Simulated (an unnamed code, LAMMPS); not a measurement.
## Na+ BF4- in dimethyl carbonate at 350 K (78 atoms): a reference run and its variants

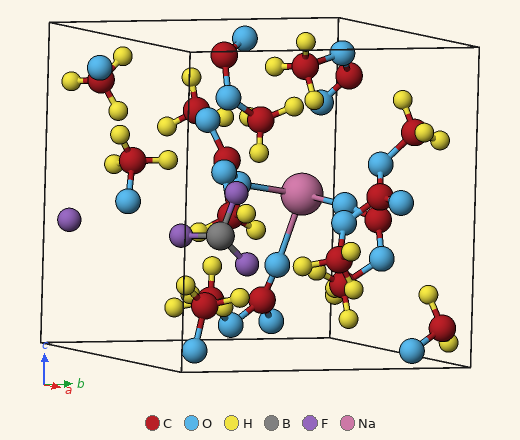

The cell (carbon red, oxygen blue, hydrogen yellow, boron grey, fluorine purple, sodium pink). Bonds to atoms that aren't drawn are left out. Some periodic images of atoms are drawn too.

Density of this cell: 1.16 g/cm³. The cell holds 78 atoms: 18 C, 18 O, 36 H, 1 B, 4 F and 1 Na. Cell: a = 9.761 Å, b = 9.761 Å, c = 9.761 Å, α = 90.0°, β = 90.0°, γ = 90.0°. 6 dimethyl carbonate, 1 Na+, 1 BF4- placed at random, at 1.16 g/cm³; overlaps pushed apart, then 10 ps at 550 K with stiff harmonic cages for PF6 and BF4 with UFF radii; Joung-Cheatham ions (J. Phys. Chem. B 112, 9020 (2008)); MMFF94 bonds, angles, torsions, charges and radii (Halgren, J. Comput. Chem. 17, 490 (1996)) in harmonic and 12-6 forms; charges of ions scaled by 0.8. Snapshot after 30 ps at 350 K and fixed volume.

Geometry: as built.

Reference run: Kohn-Sham DFT, PBE+D4, PAW (set soft_2), plane waves (unnamed code), cutoff 420 eV, Γ point, fermi-dirac smearing of 0.05 eV.

```
r.m.s. force component                           : 1.057 eV/Å
pressure                                         : 1.226 GPa
gap (highest filled to lowest empty level) : 5.26 eV
SCF cycles                                       : 10
time                                             : 7.5 s on 4 threads of Arm Neoverse V2, shared host
```

Variants, in no order:
A. rPW86 exchange with PBE correlation+rVV10
B. functional PBE0+D4
C. cutoff 600 eV

Q: Order the variants from the smallest to the largest r.m.s. change of the forces.

C, A, B.

| variant | Δ force, r.m.s. (meV/Å) | share of r.m.s. force (%) |
| --- | --- | --- |
| C. cutoff 600 eV | 4.65 | 0.440 |
| A. rPW86 exchange with PBE correlation+rVV10 | 128 | 12.1 |
| B. functional PBE0+D4 | 329 | 31.2 |

[Logs are printed without paths, hosts, clocks, repeated set-up lines and the standing remarks that a program may print on its own settings, such as how far it seeks lower states.]

[Hosts, paths, dates, database ids (printed as entryN), source tags and the programs' standing remarks are cut or masked in the printed files.]

[The MMFF94 radii named for the starting cell were scaled by 0.96; in molecules described by MMFF94, hydrogen bound to N, O or S took a small fixed 12-6 site in their place.]
